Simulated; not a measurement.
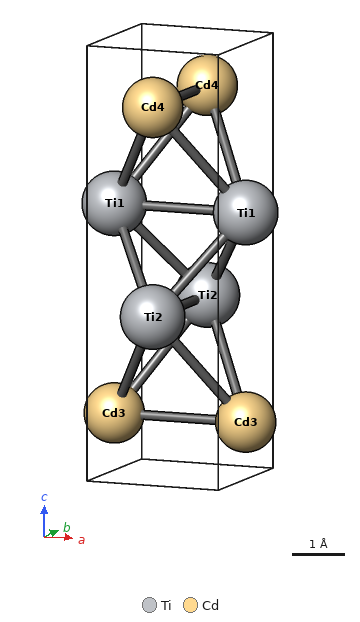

*The input geometry (ball-and-stick view of the cell of the calculation, seen slightly off an axis; atoms are numbered from 1 in the order of the input). An atom can appear more than once, as a periodic image.*

Near neighbours in the periodic cell (some may lie outside the picture): Ti has 4 Cd at 2.92 Å and 8 Ti at 2.73 to 2.74 Å; Cd has 8 Cd at 2.74 to 2.96 Å and 4 Ti at 2.92 Å.

## TiCd: geometry relaxation (part 1 of 2)

TiCd (4 atoms in the cell), computed with DFT PBEsol, scalar-relativistic, plane waves, PAW, no spin polarisation.

The structure derives from an entry of the Crystallography Open Database. It belongs to a series of runs on one base structure; here: volume × 0.88, shape and atoms relaxed. Figures and captions count atoms from 1; the log counts them from 0 in places.

**Log**
```
Engine: dft, aarch64-unknown-linux-gnu
Pseudopotentials: kind: paw
Pseudopotential: Ti, paw, valence charge 12, recommended cutoff 420 eV (normal), Ti.paw
Pseudopotential: Cd, paw, valence charge 20, recommended cutoff 420 eV (normal), Cd.paw
Functional definition: PBEsol
  exchange = pbesol_x
  correlation = pbesol_c
Crystal: 4 atoms, lattice volume = 64.004 Å³
Basis set: ecut = 420 eV, 1281 PW (Γ), exchange–correlation on 40×40×120 points (8 copies of the dense FFT grid, shifted against one another)
Bands: 39, of which v1, the nominal top of the filled ones, is band 32 counted from 1 (31 counted from 0)
Symmetry: 16 space group operations
Space group: P4/nmm (ITA 129), of the structure as read, at distance tolerance 4.0e-5 Å
k-points: 144 of 1176
Non-local potential: Ti, projectors of the file, l = 0: 3, l = 1: 2, l = 2: 3, l = 3: 1
Non-local potential: Cd, projectors of the file, l = 0: 3, l = 1: 2, l = 2: 2, l = 3: 1
PAW form: soft (Blöchl's): semilocal exchange-correlation on the pseudo side does not see the compensation charge
PAW frozen core: Ti, regenerated for the run's functional, and the local potential with it (the file was generated under x = pbe(κ = 0.804, μ = 0.2195149727645171), c = pbe(β = 0.06672455060314922))
PAW frozen core: Cd, regenerated for the run's functional, and the local potential with it (the file was generated under x = pbe(κ = 0.804, μ = 0.2195149727645171), c = pbe(β = 0.06672455060314922))
PAW one-centre angular grid: Ti, 590 points (default); XC on 64 Gauss nodes
PAW one-centre angular grid: Cd, 590 points (default); XC on 64 Gauss nodes
Initial density: superposition of atomic densities (neutral atoms: chi_scale 0, normalization atom), corrected by the library's trained network
Initial wavefunctions: pseudopotential atomic-orbital guess
Functional: x = pbesol(κ = 0.804, μ = 0.12345679012345678), c = pbesol(β = 0.046)
SCF iter   1: F=—  HF=-21315.889194 eV  |F-HF|=—  |Δ(HF+E_count)|=         —  Δρ=8.59e-3  dr2=4.25e-2  ethr=1.77e-3  ⟨swp⟩=4.8  Hψ=17551  notcnv=0
preconditioner: auto → Kerker (q_TF=auto, 2.728 Å⁻¹)  [metal: Δε(μ)=0.014 eV  Ē_g=8.737 eV  σ=0.100 eV  W_gap=0.08  n_scr=26 (ndim 8)  ℏωp=26.3 eV  f_vac=0.000  D(μ)=3.01/eV (n_scr^D=26)]
SCF iter   2: F=—  HF=-21315.879975 eV  |F-HF|=—  |Δ(HF+E_count)|=   9.22e-3  Δρ=3.64e-3  dr2=9.19e-3  ethr=6.64e-5  ⟨swp⟩=2.1  Hψ=8547  notcnv=0
SCF iter   3: F=—  HF=-21315.878255 eV  |F-HF|=—  |Δ(HF+E_count)|=   1.72e-3  Δρ=1.14e-3  dr2=1.40e-3  ethr=1.44e-5  ⟨swp⟩=2.0  Hψ=7583  notcnv=0
SCF iter   4: F=—  HF=-21315.878039 eV  |F-HF|=—  |Δ(HF+E_count)|=   2.16e-4  Δρ=2.00e-4  dr2=4.75e-5  ethr=2.19e-6  ⟨swp⟩=2.1  Hψ=6346  notcnv=0
SCF iter   5: F=—  HF=-21315.877994 eV  |F-HF|=—  |Δ(HF+E_count)|=   4.55e-5  Δρ=6.04e-5  dr2=3.44e-6  ethr=7.42e-8  ⟨swp⟩=2.0  Hψ=7587  notcnv=0
SCF iter   6: F=—  HF=-21315.877993 eV  |F-HF|=—  |Δ(HF+E_count)|=   3.64e-7  Δρ=1.42e-5  dr2=1.18e-7  ethr=5.38e-9  ⟨swp⟩=2.0  Hψ=6031  notcnv=0
SCF iter   7: F=-21315.877993 eV  HF=-21315.877993 eV  |F-HF|=5.51e-9  |Δ(HF+E_count)|=   2.01e-8  Δρ=3.04e-6  dr2=8.94e-9  ethr=1.56e-10  ⟨swp⟩=10.0  Hψ=29961  notcnv=0
SCF 1 converged in 7 iterations: F = -21315.877993 eV  dr2 = 8.94e-9
  greatest PAW one-centre occupation: 1.000 electrons in one spin orbital (limit 2), on the Cd atom at site 3 (counted from 0), in its partial waves of l = 0
relax step   1: F+E_penalty+E_count = -21315.87799313 eV  Δ(F+E_penalty+E_count) = +0.000e0 eV  max|allowed force component| = 1.028e-1 eV/Å  Δτ_max = 0.0000 Å  P = +16.746 GPa  Ω = 64.004 Å³  fix = [volume]  reactions: volume +16.746 GPa  (7 SCF iters, dr2 threshold 1.00e-7 eV, accepted)
Initial density: handed on by an earlier stage of this run
Initial wavefunctions: those handed on with the density
iter 1 solved again at ethr=1.14e-5 eV; its pass at ethr=3.10e-3 eV (dr2=7.27e-3 eV) is discarded
SCF iter   1: F=—  HF=-21315.879373 eV  |F-HF|=—  |Δ(HF+E_count)|=         —  Δρ=1.65e-3  dr2=7.27e-3  ethr=1.14e-5  ⟨swp⟩=1.7  Hψ=18911  notcnv=0
preconditioner: auto → Kerker (q_TF=auto, 2.728 Å⁻¹)  [metal: Δε(μ)=0.004 eV  Ē_g=8.832 eV  σ=0.100 eV  W_gap=0.03  n_scr=26 (ndim 8)  ℏωp=26.3 eV  f_vac=0.000  D(μ)=3.24/eV (n_scr^D=28)]
SCF iter   2: F=—  HF=-21315.878738 eV  |F-HF|=—  |Δ(HF+E_count)|=   6.35e-4  Δρ=9.58e-4  dr2=3.02e-3  ethr=1.14e-5  ⟨swp⟩=1.0  Hψ=5616  notcnv=0
SCF iter   3: F=—  HF=-21315.878286 eV  |F-HF|=—  |Δ(HF+E_count)|=   4.52e-4  Δρ=1.35e-4  dr2=3.77e-5  ethr=4.72e-6  ⟨swp⟩=2.0  Hψ=6339  notcnv=0
SCF iter   4: F=—  HF=-21315.878218 eV  |F-HF|=—  |Δ(HF+E_count)|=   6.78e-5  Δρ=4.20e-5  dr2=1.16e-6  ethr=5.90e-8  ⟨swp⟩=2.0  Hψ=6317  notcnv=0
iter 5 did not close the SCF: its close was put off for the readings that it lacked (scf_convergence_deferred on its scf_iter line)
SCF iter   5: F=-21315.878218 eV  HF=-21315.878218 eV  |F-HF|=6.04e-8  |Δ(HF+E_count)|=   7.85e-8  Δρ=9.15e-6  dr2=8.62e-8  ethr=1.81e-9  ⟨swp⟩=2.0  Hψ=7892  notcnv=0
SCF iter   6: F=-21315.878218 eV  HF=-21315.878218 eV  |F-HF|=3.46e-9  |Δ(HF+E_count)|=  3.82e-10  Δρ=1.87e-6  dr2=4.37e-9  ethr=1.35e-10  ⟨swp⟩=5.2  Hψ=27716  notcnv=0
the search or the solves at the SCF's close seem to have found levels that the self-consistency loop had missed (the run counts 1). By its estimate they hold under 1e-12 electrons; where the run keeps them, the occupations were computed again with them
SCF 2 converged in 6 iterations: F = -21315.878218 eV  dr2 = 4.37e-9
relax step   2: F+E_penalty+E_count = -21315.87821817 eV  Δ(F+E_penalty+E_count) = -2.250e-4 eV  max|allowed force component| = 7.146e-2 eV/Å  Δτ_max = 0.0118 Å  P = +16.567 GPa  Ω = 64.004 Å³  energy of the carried Pulay correction = +9.086e-16 eV  fix = [volume]  reactions: volume +16.567 GPa  (6 SCF iters, dr2 threshold 4.00e-7 eV, accepted)
iter 1 solved again at ethr=2.11e-6 eV; its pass at ethr=3.10e-3 eV (dr2=1.35e-3 eV) is discarded
SCF iter   1: F=—  HF=-21315.878943 eV  |F-HF|=—  |Δ(HF+E_count)|=         —  Δρ=7.15e-4  dr2=1.29e-3  ethr=2.11e-6  ⟨swp⟩=2.0  Hψ=18743  notcnv=0
preconditioner: auto → Kerker (q_TF=auto, 2.728 Å⁻¹)  [metal: Δε(μ)=0.004 eV  Ē_g=8.800 eV  σ=0.100 eV  W_gap=0.02  n_scr=26 (ndim 8)  ℏωp=26.3 eV  f_vac=0.000  D(μ)=3.09/eV (n_scr^D=28)]
SCF iter   2: F=—  HF=-21315.878832 eV  |F-HF|=—  |Δ(HF+E_count)|=   1.11e-4  Δρ=4.10e-4  dr2=5.29e-4  ethr=2.01e-6  ⟨swp⟩=1.0  Hψ=5616  notcnv=0
SCF iter   3: F=—  HF=-21315.878743 eV  |F-HF|=—  |Δ(HF+E_count)|=   8.85e-5  Δρ=6.20e-5  dr2=8.23e-6  ethr=8.27e-7  ⟨swp⟩=2.0  Hψ=6331  notcnv=0
SCF iter   4: F=—  HF=-21315.878703 eV  |F-HF|=—  |Δ(HF+E_count)|=   4.04e-5  Δρ=1.83e-5  dr2=2.99e-7  ethr=1.29e-8  ⟨swp⟩=2.0  Hψ=6258  notcnv=0
iter 5 did not close the SCF: its close was put off for the readings that it lacked (scf_convergence_deferred on its scf_iter line)
SCF iter   5: F=-21315.878703 eV  HF=-21315.878703 eV  |F-HF|=2.80e-8  |Δ(HF+E_count)|=   2.22e-8  Δρ=4.39e-6  dr2=3.31e-8  ethr=4.67e-10  ⟨swp⟩=2.0  Hψ=7800  notcnv=0
SCF iter   6: F=-21315.878703 eV  HF=-21315.878703 eV  |F-HF|=1.24e-9  |Δ(HF+E_count)|=   1.75e-9  Δρ=1.07e-6  dr2=1.47e-9  ethr=5.17e-11  ⟨swp⟩=5.0  Hψ=26907  notcnv=0
SCF 3 converged in 6 iterations: F = -21315.878703 eV  dr2 = 1.47e-9
relax step   3: F+E_penalty+E_count = -21315.87870291 eV  Δ(F+E_penalty+E_count) = -4.847e-4 eV  max|allowed force component| = 1.531e-2 eV/Å  Δτ_max = 0.0054 Å  P = +16.642 GPa  Ω = 64.004 Å³  energy of the carried Pulay correction = +1.220e-15 eV  fix = [volume]  reactions: volume +16.642 GPa  (6 SCF iters, dr2 threshold 3.19e-7 eV, accepted)
iter 1 solved again at ethr=3.00e-8 eV; its pass at ethr=3.10e-3 eV (dr2=1.92e-5 eV) is discarded
SCF iter   1: F=—  HF=-21315.878769 eV  |F-HF|=—  |Δ(HF+E_count)|=         —  Δρ=9.86e-5  dr2=1.83e-5  ethr=3.00e-8  ⟨swp⟩=2.4  Hψ=20677  notcnv=0
preconditioner: auto → Kerker (q_TF=auto, 2.728 Å⁻¹)  [metal: Δε(μ)=0.011 eV  Ē_g=8.809 eV  σ=0.100 eV  W_gap=0.06  n_scr=26 (ndim 8)  ℏωp=26.3 eV  f_vac=0.000  D(μ)=3.14/eV (n_scr^D=28)]
SCF iter   2: F=—  HF=-21315.878739 eV  |F-HF|=—  |Δ(HF+E_count)|=   3.00e-5  Δρ=6.08e-5  dr2=8.32e-6  ethr=2.85e-8  ⟨swp⟩=1.0  Hψ=5616  notcnv=0
SCF iter   3: F=—  HF=-21315.878721 eV  |F-HF|=—  |Δ(HF+E_count)|=   1.73e-5  Δρ=7.12e-6  dr2=5.39e-8  ethr=1.30e-8  ⟨swp⟩=2.0  Hψ=6263  notcnv=0
iter 4 did not close the SCF: its close was put off for the readings that it lacked (scf_convergence_deferred on its scf_iter line)
SCF iter   4: F=-21315.878721 eV  HF=-21315.878721 eV  |F-HF|=8.59e-10  |Δ(HF+E_count)|=   6.64e-9  Δρ=2.21e-6  dr2=2.81e-9  ethr=8.42e-11  ⟨swp⟩=2.0  Hψ=8154  notcnv=0
iter 5 did not close the SCF: its close was put off for the readings that it lacked (scf_convergence_deferred on its scf_iter line)
SCF iter   5: F=-21315.878721 eV  HF=-21315.878721 eV  |F-HF|=1.16e-10  |Δ(HF+E_count)|=  2.55e-10  Δρ=6.87e-7  dr2=2.71e-10  ethr=4.39e-12  ⟨swp⟩=2.0  Hψ=7831  notcnv=0
SCF iter   6: F=-21315.878721 eV  HF=-21315.878721 eV  |F-HF|=1.46e-11  |Δ(HF+E_count)|=  6.18e-11  Δρ=2.01e-7  dr2=2.64e-11  ethr=1.00e-12  ⟨swp⟩=4.0  Hψ=23344  notcnv=0
SCF 4 converged in 6 iterations: F = -21315.878721 eV  dr2 = 2.64e-11
relax step   4: F+E_penalty+E_count = -21315.87872149 eV  Δ(F+E_penalty+E_count) = -1.858e-5 eV  max|allowed force component| = 4.893e-3 eV/Å  Δτ_max = 0.0014 Å  P = +16.646 GPa  Ω = 64.004 Å³  energy of the carried Pulay correction = +6.179e-16 eV  fix = [volume]  reactions: volume +16.646 GPa  (6 SCF iters, accepted)
Initial wavefunctions: pseudopotential atomic-orbital guess (no wavefunctions were taken with the density)
iter 1 solved again at ethr=8.40e-9 eV; its pass at ethr=3.10e-3 eV (dr2=5.38e-6 eV) is discarded
SCF iter   1: F=—  HF=-21315.878762 eV  |F-HF|=—  |Δ(HF+E_count)|=         —  Δρ=1.37e-6  dr2=4.07e-10  ethr=8.40e-9  ⟨swp⟩=3.1  Hψ=32102  notcnv=0
preconditioner: auto → Kerker (q_TF=auto, 2.728 Å⁻¹)  [metal: Δε(μ)=0.012 eV  Ē_g=8.810 eV  σ=0.100 eV  W_gap=0.07  n_scr=26 (ndim 8)  ℏωp=26.3 eV  f_vac=0.000  D(μ)=3.15/eV (n_scr^D=28)]
iter 2 did not close the SCF: its close was put off for the readings that it lacked (scf_convergence_deferred on its scf_iter line)
SCF iter   2: F=-21315.878722 eV  HF=-21315.878722 eV  |F-HF|=2.18e-11  |Δ(HF+E_count)|=   3.92e-5  Δρ=7.56e-7  dr2=8.37e-11  ethr=1.00e-12  ⟨swp⟩=2.4  Hψ=10435  notcnv=0
iter 3 did not close the SCF: its close was put off for the readings that it lacked (scf_convergence_deferred on its scf_iter line)
SCF iter   3: F=-21315.878722 eV  HF=-21315.878722 eV  |F-HF|=7.28e-12  |Δ(HF+E_count)|=  3.64e-11  Δρ=3.51e-7  dr2=1.92e-11  ethr=1.00e-12  ⟨swp⟩=1.0  Hψ=5616  notcnv=0
iter 4 did not close the SCF: its close was put off for the readings that it lacked (scf_convergence_deferred on its scf_iter line)
SCF iter   4: F=-21315.878722 eV  HF=-21315.878722 eV  |F-HF|=3.64e-12  |Δ(HF+E_count)|=  7.28e-12  Δρ=3.23e-8  dr2=6.55e-13  ethr=1.00e-12  ⟨swp⟩=1.0  Hψ=5616  notcnv=0
iter 5 did not close the SCF: its close was put off for the readings that it lacked (scf_convergence_deferred on its scf_iter line)
SCF iter   5: F=-21315.878722 eV  HF=-21315.878722 eV  |F-HF|=0.00e0  |Δ(HF+E_count)|=    0.00e0  Δρ=1.11e-8  dr2=1.11e-13  ethr=1.00e-12  ⟨swp⟩=1.0  Hψ=5616  notcnv=0
SCF iter   6: F=-21315.878722 eV  HF=-21315.878722 eV  |F-HF|=0.00e0  |Δ(HF+E_count)|=    0.00e0  Δρ=2.26e-9  dr2=4.34e-15  ethr=1.00e-12  ⟨swp⟩=2.4  Hψ=15776  notcnv=0
SCF 5 converged in 6 iterations: F = -21315.878722 eV  dr2 = 4.34e-15
relax step   5: F+E_penalty+E_count = -21315.87872238 eV  Δ(F+E_penalty+E_count) = -8.947e-7 eV  max|allowed force component| = 4.894e-3 eV/Å  Δτ_max = 0.0000 Å  P = +16.646 GPa  Ω = 64.004 Å³  fix = [volume]  reactions: volume +16.646 GPa  stress off target by 1.19e-2 GPa on what of the cell is left free  SCF on the basis re-selected at this cell (its energy is not comparable with the rows above)  (6 SCF iters)
```

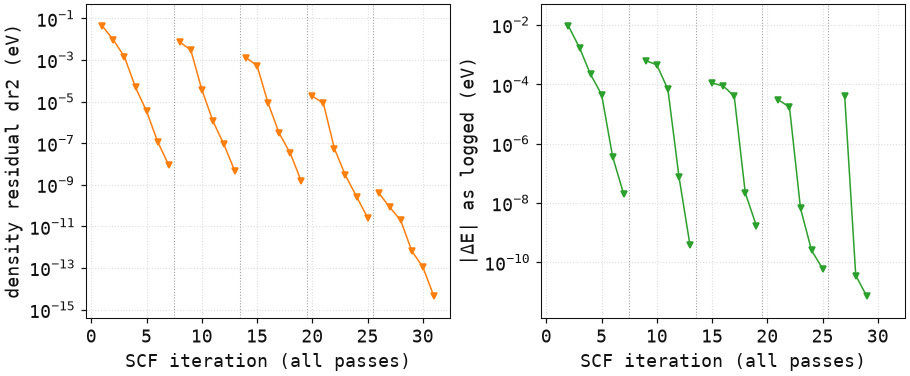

*Convergence of the self-consistent field: density residual dr2 and size of the energy change against the SCF iteration. The dotted lines part the SCF passes of the relaxation: geometry steps, rejected trials and re-solves on a re-selected basis.*

The 5 passes take 6 to 7 iterations each, 31 in all.

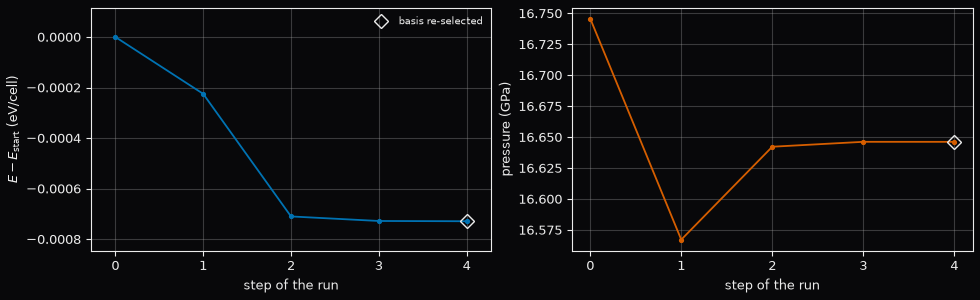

*Progress of the relaxation, step by step (the first geometry is step 0 here and step 1 in the log).*

The energy falls by 0.7 meV per cell of the calculation in 3 geometry steps. The largest force component goes from 0.1 to 0.0049 eV/Å. Pressure: 16.75 GPa at the start and 16.65 GPa at the end. The largest moves relative to the cell, 0.006 Å, are those of Ti1 and Ti2. Largest moves by element: Ti 0.006 Å, Cd 0.004 Å. Among the contacts that change: Ti1–Ti2 2.727 → 2.735 Å, Cd3–Cd4 2.958 → 2.952 Å. The space group stays P4/nmm (No. 129). A last SCF at the same geometry on a re-selected plane-wave basis shifts the energy by next to nothing (0.0 meV per cell of the calculation). (Atoms are counted from 1 in the order of the input.)

Cost: the PBEsol fixed-volume relaxation behind this (4 atoms in its input) took 1.8 min of wall time on one thread of Arm Neoverse V1, with a peak memory of 0.54 GiB. Command: `dft run input.yaml --threads 1 --pin off --max-ram 2560MiB --backend cpu --events-out ev --progress --plain --runs-dir out`. The host was shared with other jobs. The program was a development build.
